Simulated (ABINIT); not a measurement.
# Tellurium (P3_121, 3 atoms a cell): G0W0 in ABINIT against the wavefunction cutoff in GW, part 2 of 2

How does the gap of Tellurium (P3_121, 3 atoms a cell) converge in the wavefunction cutoff in GW?

ABINIT 10.8.3; PBE and many-body steps on it, plane waves. Known limits of the many-body steps: not at the basis limit; model gap, bands may invert with spin-orbit coupling; exchange with frozen shells missing; screening runs away on this mesh; no spin-orbit coupling; coarse k mesh.

So far. Step 2 (Screening, 3×3×2 mesh, 100 bands, screening to 130.6 eV): Local fields lower ε∞ by 21 %. The value itself is an artefact of the mesh, where one narrow direct gap carries too much weight. Step 5 (17 Ha): The gap on the mesh goes from 0.17 eV to 0.48 eV, a correction of +0.31 eV.

The database entry behind the starting cell differs from later determinations by our own check (inner coordinate of an old entry), so it need not match the best structure at ambient conditions.

### Step 6. Screening, 3×3×2 mesh, 100 bands, screening to 130.6 eV

This step: RPA screening on PBE, plane waves, norm-conserving pseudopotentials.

run.abi

```
acell 3*1.0 Angstrom
rprim 
  4.454000000025 -0.000000000006 0.000000000000
  -2.227000000008 3.857277148481 0.000000000000
  0.000000000000 0.000000000000 5.924000000000
ntypat 1
znucl 52
natom 3
typat 1 1 1
xred 
  0.269000000000 0.000000000000 0.333333333333
  0.000000000000 0.269000000000 0.666666666667
  0.731000000000 0.731000000000 -0.000000000000
pp_dirpath "pseudos"
pseudos "Te.upf"
ecut 34
ngkpt 3 3 2
nshiftk 1
shiftk 0 0 0
kptopt 1
chksymbreak 0
istwfk *1
occopt 1
irdwfk 1
optdriver 3
nband 100
ecuteps 4.8
inclvkb 2
awtr 1
symchi 1
ecutwfn 25.5
indata_prefix "in"
outdata_prefix "out"
tmpdata_prefix "tmp"
```

The run is started by

```console
$ OMP_NUM_THREADS=1 mpirun -n 4 abinit run.abi > log
```

The log of the run:

```text
.Version 10.8.3 of ABINIT. v10.8.2 released Aug 2026.

 Symmetries : space group P3_1 2 1 (#152); Bravais hP (primitive hexag.)
[... echo of the input left out ...]
== DATASET  1 ==================================================================
-   mpi_nproc: 4, omp_nthreads: 1 (-1 if OMP is not activated)

--- !DatasetInfo
iteration_state: {dtset: 1, }
dimensions: {natom: 3, nkpt: 6, mband: 100, nsppol: 1, nspinor: 1, nspden: 1, mpw: 4250, }
cutoff_energies: {ecut:  25.5, pawecutdg:  -1.0, }
[...]
--------------------------------------------------------------------------------
[... chi0 elements left out ...]
 For q-point:  0.000010 0.000020 0.000030
  dielectric constant =   1.64836E+03
  dielectric constant without local fields =   2.09883E+03

  Average fulfillment of the sum rule on Im[epsilon] for q-point    1 :     54.45  [%]
[... wings left out ...]
  q-point number  2        q = ( 0.333333, 0.000000, 0.000000) [r.l.u.]
--------------------------------------------------------------------------------
[... chi0 elements left out ...]
  Average fulfillment of the sum rule on Im[epsilon] for q-point    2 :     62.30  [%]

 [... 4 further q-points ...]
```

It took 27 s on 4 MPI ranks of Arm Neoverse V1, shared host; peak memory 0.9 GiB.

Numbers from this step:

* ε∞ with local fields, on this mesh, along the program's q direction: 1648
* the same without local fields: 2099
* plasma frequency: 25.50 eV
* plane waves in the screening matrix: 329

### Step 7. 25.5 Ha

This step: G0W0 on PBE, plane waves, norm-conserving pseudopotentials.

Changes to run.abi since step 6:

```diff
@@ -24,8 +24,17 @@
 irdwfk 1
-optdriver 3
+optdriver 4
 nband 100
+gwcalctyp 0
+ecutsigx 25.5
+symsigma 1
+nkptgw 2
+kptgw 
+  0.3333333333 0.3333333333 0.5000000000
+  0.0000000000 0.0000000000 0.0000000000
+bdgw 
+  23 27
+  22 26
 ecuteps 4.8
-inclvkb 2
-awtr 1
-symchi 1
+irdscr 1
+ppmodel 1
 ecutwfn 25.5
```

The log of the run:

```text
.Version 10.8.3 of ABINIT. v10.8.2 released Aug 2026.

 Symmetries : space group P3_1 2 1 (#152); Bravais hP (primitive hexag.)
[... echo of the input left out ...]
== DATASET  1 ==================================================================
-   mpi_nproc: 4, omp_nthreads: 1 (-1 if OMP is not activated)

--- !DatasetInfo
iteration_state: {dtset: 1, }
dimensions: {natom: 3, nkpt: 6, mband: 100, nsppol: 1, nspinor: 1, nspden: 1, mpw: 4250, }
cutoff_energies: {ecut:  25.5, pawecutdg:  -1.0, }
[...]
Band     E0 <VxcDFT>   SigX SigC(E0)      Z dSigC/dE  Sig(E)    E-E0       E
[...]
25   5.696 -12.128  -9.579  -2.805   0.782  -0.279 -12.328  -0.200   5.496
       26   5.696 -12.128  -9.579  -2.805   0.782  -0.279 -12.328  -0.200   5.496

== END DATASET(S) ==============================================================
================================================================================

 -outvars: echo values of variables after computation  --------
           etotal      0.0000000000E+00
            nband         100
             nkpt           6
          spgroup         152
 [... the other variables as echoed above ...]

 Calculation completed.
```

Run time: 12 s. Hardware: 4 MPI ranks; peak memory 0.8 GiB.

Numbers from this step:

```
G0W0 gap on the points computed              : 0.4780 eV
starting gap on the mesh                     : 0.1739 eV
k of the valence top                         : 0.3333, 0.3333, 0.5
k of the conduction bottom                   : 0.3333, 0.3333, 0.5
least direct G0W0 gap on the computed points : 0.4780 eV
```

Against the run before, the gap moves by −0.004 eV.

### Step 8. Screening, 3×3×2 mesh, 100 bands, screening to 130.6 eV

This step: RPA screening on PBE, plane waves, norm-conserving pseudopotentials.

Changes to run.abi since step 7:

```diff
@@ -24,18 +24,8 @@
 irdwfk 1
-optdriver 4
+optdriver 3
 nband 100
-gwcalctyp 0
-ecutsigx 25.5
-symsigma 1
-nkptgw 2
-kptgw 
-  0.3333333333 0.3333333333 0.5000000000
-  0.0000000000 0.0000000000 0.0000000000
-bdgw 
-  23 27
-  22 26
 ecuteps 4.8
-irdscr 1
-ppmodel 1
-ecutwfn 25.5
+inclvkb 2
+awtr 1
+symchi 1
 indata_prefix "in"
```

The log of the run:

```text
.Version 10.8.3 of ABINIT. v10.8.2 released Aug 2026.

 Symmetries : space group P3_1 2 1 (#152); Bravais hP (primitive hexag.)
[... echo of the input left out ...]
== DATASET  1 ==================================================================
-   mpi_nproc: 4, omp_nthreads: 1 (-1 if OMP is not activated)

--- !DatasetInfo
iteration_state: {dtset: 1, }
dimensions: {natom: 3, nkpt: 6, mband: 100, nsppol: 1, nspinor: 1, nspden: 1, mpw: 6557, }
cutoff_energies: {ecut:  34.0, pawecutdg:  -1.0, }
[...]
--------------------------------------------------------------------------------
[... chi0 elements left out ...]
 For q-point:  0.000010 0.000020 0.000030
  dielectric constant =   1.64845E+03
  dielectric constant without local fields =   2.09898E+03

  Average fulfillment of the sum rule on Im[epsilon] for q-point    1 :     54.47  [%]
[... wings left out ...]
  q-point number  2        q = ( 0.333333, 0.000000, 0.000000) [r.l.u.]
--------------------------------------------------------------------------------
[... chi0 elements left out ...]
  Average fulfillment of the sum rule on Im[epsilon] for q-point    2 :     62.31  [%]

 [... 4 further q-points ...]
```

Run time: 31 s. Hardware: 4 MPI ranks; peak memory 0.91 GiB; 2.1 min of CPU time.

This step gave:

```yaml
eps_infinity_with_local_fields_on_this_mesh_along_the_program_s_q_direction: 1648
the_same_without_local_fields: 2099
plasma_frequency: 25.50 eV
plane_waves_in_the_screening_matrix: 329
```

### Step 9. 34 Ha

This step: G0W0 on PBE, plane waves, norm-conserving pseudopotentials.

Changes to run.abi since step 8:

```diff
@@ -24,8 +24,17 @@
 irdwfk 1
-optdriver 3
+optdriver 4
 nband 100
+gwcalctyp 0
+ecutsigx 34
+symsigma 1
+nkptgw 2
+kptgw 
+  0.3333333333 0.3333333333 0.5000000000
+  0.0000000000 0.0000000000 0.0000000000
+bdgw 
+  23 27
+  22 26
 ecuteps 4.8
-inclvkb 2
-awtr 1
-symchi 1
+irdscr 1
+ppmodel 1
 indata_prefix "in"
```

The log of the run:

```text
.Version 10.8.3 of ABINIT. v10.8.2 released Aug 2026.

 Symmetries : space group P3_1 2 1 (#152); Bravais hP (primitive hexag.)
[... echo of the input left out ...]
== DATASET  1 ==================================================================
-   mpi_nproc: 4, omp_nthreads: 1 (-1 if OMP is not activated)

--- !DatasetInfo
iteration_state: {dtset: 1, }
dimensions: {natom: 3, nkpt: 6, mband: 100, nsppol: 1, nspinor: 1, nspden: 1, mpw: 6557, }
cutoff_energies: {ecut:  34.0, pawecutdg:  -1.0, }
[...]
Band     E0 <VxcDFT>   SigX SigC(E0)      Z dSigC/dE  Sig(E)    E-E0       E
[...]
25   5.696 -12.128  -9.580  -2.805   0.782  -0.279 -12.329  -0.202   5.495
       26   5.696 -12.128  -9.580  -2.805   0.782  -0.279 -12.329  -0.202   5.495

== END DATASET(S) ==============================================================
================================================================================

 -outvars: echo values of variables after computation  --------
           etotal      0.0000000000E+00
            nband         100
             nkpt           6
          spgroup         152
 [... the other variables as echoed above ...]

 Calculation completed.
```

Wall time 12 s (4 MPI ranks); peak memory 0.85 GiB; 48 s of CPU time.

Numbers from this step:

```
G0W0 gap on the points computed              : 0.4780 eV
starting gap on the mesh                     : 0.1739 eV
k of the valence top                         : 0.3333, 0.3333, 0.5
k of the conduction bottom                   : 0.3333, 0.3333, 0.5
least direct G0W0 gap on the computed points : 0.4780 eV
```

Against the run before, the gap moves by +0.000 eV.

### Step 10. The runs together

Times are wall times on 4 MPI ranks of Arm Neoverse V1, shared host, good to a factor of about two. A run's time includes the screening step that it read.

```csv
run,mesh,bands,screening cutoff (eV),DFT gap (eV),gap on the mesh (eV),direct (eV),ε∞ used,time
10.2 Ha,3×3×2,100,130.6,0.174,0.511,0.511,1648.37,25 s
17 Ha,3×3×2,100,130.6,0.174,0.482,0.482,1647.69,32 s
25.5 Ha,3×3×2,100,130.6,0.174,0.478,0.478,1648.36,39 s
34 Ha,3×3×2,100,130.6,0.174,0.478,0.478,1648.45,43 s
```

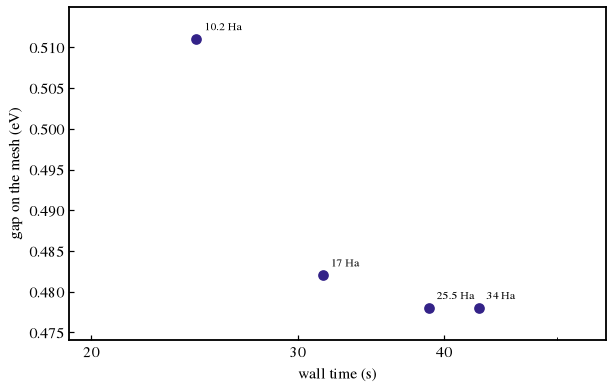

Result against wall time.

### Step 11. Results

```json
{
 "10.2 Ha": "0.511 eV",
 "17 Ha": "0.482 eV",
 "25.5 Ha": "0.478 eV",
 "34 Ha": "0.478 eV",
 "known limits": "not at the basis limit; model gap, bands may invert with spin-orbit coupling; exchange with frozen shells missing; screening runs away on this mesh; no spin-orbit coupling; coarse k mesh"
}
```

The setting moved: wavefunction cutoff in GW. From 10.2 Ha to 34 Ha the gap moves by −0.03 eV. It holds to 0.03 eV from 17 Ha on. Bands and screening cutoff are coupled, so a series along one setting does not show full convergence. The exchange cutoff follows the wavefunction cutoff here. Bands and cutoff are finite, so the gap is not at the basis limit. The miss can reach some tenths of an eV and take either sign; the mesh is an error of its own. In the G0W0 runs levels were corrected at 2 k points alone, so a gap called «on the mesh» is the least over those, and an edge elsewhere would be missed. The 3×3×2 mesh is coarse for this cell, which bears on the long-range parts of exchange and screening. With atoms this heavy and so narrow a gap, spin-orbit coupling can invert the bands. These scalar-relativistic gaps are then model values, not to be set against experiment, and a spin-orbit change taken from DFT can't simply be added. The norm-conserving file of at least one element keeps a d shell over frozen s and p shells of the same row. Exchange with those shells is missing from the self-energy, an error of 0.3 to 0.9 eV in cases checked, whose sign depends on which edge lies on those atoms. For the PBE start: On this mesh the RPA ε∞ passes 90, more than nearly any semiconductor shows; a coarse mesh does this where one point with a narrow direct gap carries much weight. The screening is then too strong, and the G0W0 gap should not be taken as the material's.

[Paths, hosts, dates, memory and timing lines, banners, echoed tables and standing remarks are left out of the program output.]

[Logs are printed without paths, hosts, clocks, repeated set-up lines and the standing remarks that a program may print on its own settings, such as how far it seeks lower states.]

[Runs of the session that timed out or met a known fault of the program may be left out.]

[Hosts, paths, dates, database ids (printed as entryN), source tags and the programs' standing remarks are cut or masked in the printed files.]

[G0W0 gaps are taken among the corrected bands and points alone; a level outside them can change the order at an edge.]

[Where the unnamed code stands beside ABINIT at settings called matched, ABINIT's density can come from a denser mesh and the files from another edition; pairs whose starting gaps differed by over 0.03 eV were left out, so agreement reads better than it is.]
